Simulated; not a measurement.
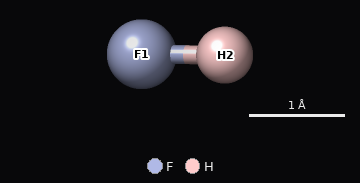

Figure 1. The input geometry (ball-and-stick view, seen at a tilt; atoms are numbered from 1 in the order of the input).

# Run report: HF, geometry relaxation

- system: HF
- method: RKS PBE0-D4/def2-TZVP

Figures and captions count atoms from 1; the log counts them from 0 in places.

**The input**
```yaml
crystal:
  periodic: [false, false, false]
  atoms:
    - {symbol: F, position_ang: [1.021693, -2.367019, -0.886036]}
    - {symbol: H, position_ang: [0.866970, -1.631399, -1.431328]}
basis:
  gaussian: {orbitals: def2-TZVP}
hamiltonian: {xc: pbe0, dispersion: d4}
relax: {f_tol: 0.005, max_steps: 200}
```

Machine: 8 threads of AMD EPYC, 31 GiB of memory available, shared host.

Run as:
```bash
dft run in.yaml --threads 8 --pin off --events-out ev --progress --plain --max-ram 19148MiB
```

**Output**
```
Functional definition: PBE0
  name "PBE0"
  cite "Adamo & Barone, J. Chem. Phys. 110, 6158 (1999) doi:10.1063/1.478522"
  cite "Perdew, Burke & Ernzerhof, Phys. Rev. Lett. 77, 3865 (1996) doi:10.1103/PhysRevLett.77.3865"
  parent pbe
  parameter a = 0.25
  parameter kappa = 0.804
  parameter beta = 0.06672455060314922
  exchange = (1 - a)*pbe_x(kappa = kappa, mu = beta*pi^2/3) + a*exact_x
  correlation = pbe_c(beta = beta)
200 factors; their error is unknown
mean field evaluation 1: about -2730.4196 eV, gradient 3.2e1 eV
mean field evaluation 2: about -2729.1331 eV, gradient 4.6e1 eV
mean field evaluation 4: about -2731.7868 eV, gradient 1.3e-1 eV
mean field evaluation 8: about -2731.7995 eV, gradient 1.2e-2 eV
mean field -2731.79949213 eV, -100.3917796556 hartree, gradient 6.8e-6 eV, S^2 0.000000; 0 other end points of the search recorded, 0 dependent functions left out
the calculation of the forces begins
reference -2731.79950070 eV, -100.3917799703 hartree; 5, 5 occupied and 32, 32 virtual orbitals, 200 factors
relax step   1: F+E_penalty+E_count = -2731.80100825 eV  Δ(F+E_penalty+E_count) = +0.000e0 eV  max|allowed force component| = 4.014e-1 eV/Å  Δτ_max = 0.0000 Å  (21 SCF iters, accepted)
these checks for a lower state are left out or cut short: starts, cluster_reference, orbital_swaps, neighbouring_geometries, increment
200 factors; their error is unknown
mean field evaluation 16: about -2731.7889 eV, gradient 5.3e-4 eV
mean field -2731.80160553 eV, -100.3918573216 hartree, gradient 2.5e-5 eV, S^2 0.000000; 0 other end points of the search recorded, 0 dependent functions left out
the calculation of the forces begins
reference -2731.80161399 eV, -100.3918576326 hartree; 5, 5 occupied and 32, 32 virtual orbitals, 200 factors
relax step   2: F+E_penalty+E_count = -2731.80311940 eV  Δ(F+E_penalty+E_count) = -2.111e-3 eV  max|allowed force component| = 8.420e-2 eV/Å  Δτ_max = 0.0034 Å  (25 SCF iters, accepted)
these checks for a lower state are left out or cut short: starts, cluster_reference, orbital_swaps, neighbouring_geometries, increment
200 factors; their error is unknown
mean field -2731.80169993 eV, -100.3918607908 hartree, gradient 2.5e-5 eV, S^2 0.000000; 0 other end points of the search recorded, 0 dependent functions left out
the calculation of the forces begins
reference -2731.80170837 eV, -100.3918611009 hartree; 5, 5 occupied and 32, 32 virtual orbitals, 200 factors
relax step   3: F+E_penalty+E_count = -2731.80321321 eV  Δ(F+E_penalty+E_count) = -9.381e-5 eV  max|allowed force component| = 1.900e-3 eV/Å  Δτ_max = 0.0009 Å  (25 SCF iters, accepted)
200 factors; their error is unknown
mean field evaluation 32: about -2731.7890 eV, gradient 2.0e-5 eV
```

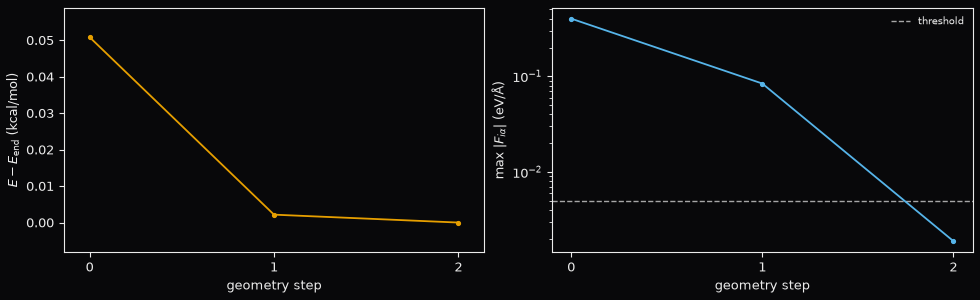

Figure 2. Progress of the relaxation, step by step (the first geometry is step 0 here and step 1 in the log). Over 2 geometry steps the energy falls by 0.05 kcal/mol. Largest force component: 0.4 eV/Å at the start, 0.0019 eV/Å at the end. The largest moves after the best rigid fit, 0.004 Å, are those of F1 and H2. Largest moves by element: H 0.004 Å, F 0.004 Å. Distances before and after: F1–H2 0.929 → 0.920 Å. (Atoms are counted from 1 in the order of the input.)

```
mean field -2731.80169993 eV, -100.3918607908 hartree, gradient 2.5e-5 eV, S^2 0.000000; 1 other end points of the search recorded, 0 dependent functions left out
the calculation of the forces begins
reference -2731.80170837 eV, -100.3918611009 hartree; 5, 5 occupied and 32, 32 virtual orbitals, 200 factors
Total energy: -2731.80322165 eV, -100.3919167129 hartree
Atom 0 at     1.020972    -2.363592    -0.888576 Å, force     0.000400    -0.001900     0.001408 eV/Å
Atom 1 at     0.867691    -1.634826    -1.428788 Å, force    -0.000400     0.001900    -0.001408 eV/Å
Dipole moment:    -0.066778     0.317493    -0.235348 e Å
```

**Trajectory as extended XYZ (Å, eV, eV/Å), 3 frames, from step=1 to step=3**
```
2
Properties=species:S:1:pos:R:3:forces:R:3 step=1 energy=-2731.80101
F     1.0217   -2.3670   -0.8860   -0.0844   0.4014  -0.2976
H     0.8670   -1.6314   -1.4313    0.0844  -0.4014   0.2976
2
Properties=species:S:1:pos:R:3:forces:R:3 step=2 energy=-2731.80312
F     1.0211   -2.3643   -0.8880   -0.0177   0.0842  -0.0624
H     0.8675   -1.6341   -1.4293    0.0177  -0.0842   0.0624
2
Properties=species:S:1:pos:R:3:forces:R:3 step=3 energy=-2731.80321
F     1.0210   -2.3636   -0.8886    0.0004  -0.0019   0.0014
H     0.8677   -1.6348   -1.4288   -0.0004   0.0019  -0.0014
```

**Summary**

```json
{"quantity": "outcome", "value": "converged"}
{"quantity": "total energy", "value": "−2731.8032 eV"}
{"quantity": "mean-field energy", "value": "−2731.8017 eV"}
{"quantity": "dispersion energy", "value": "−0.0015 eV"}
{"quantity": "SCF solution under orbital rotations", "value": "stable"}
{"quantity": "largest force (length of the vector) at the end", "value": "0.002 eV/Å"}
{"quantity": "dipole moment", "value": "1.93 D"}
{"quantity": "peak memory", "value": "0.57 GiB"}
```

Timing: the PBE0-D4/def2-TZVP relaxation behind this (2 atoms in its input) took 0.2 s (wall time) on 8 threads of AMD EPYC 9R45. The machine was shared, so the time is rough. The program was a development build.
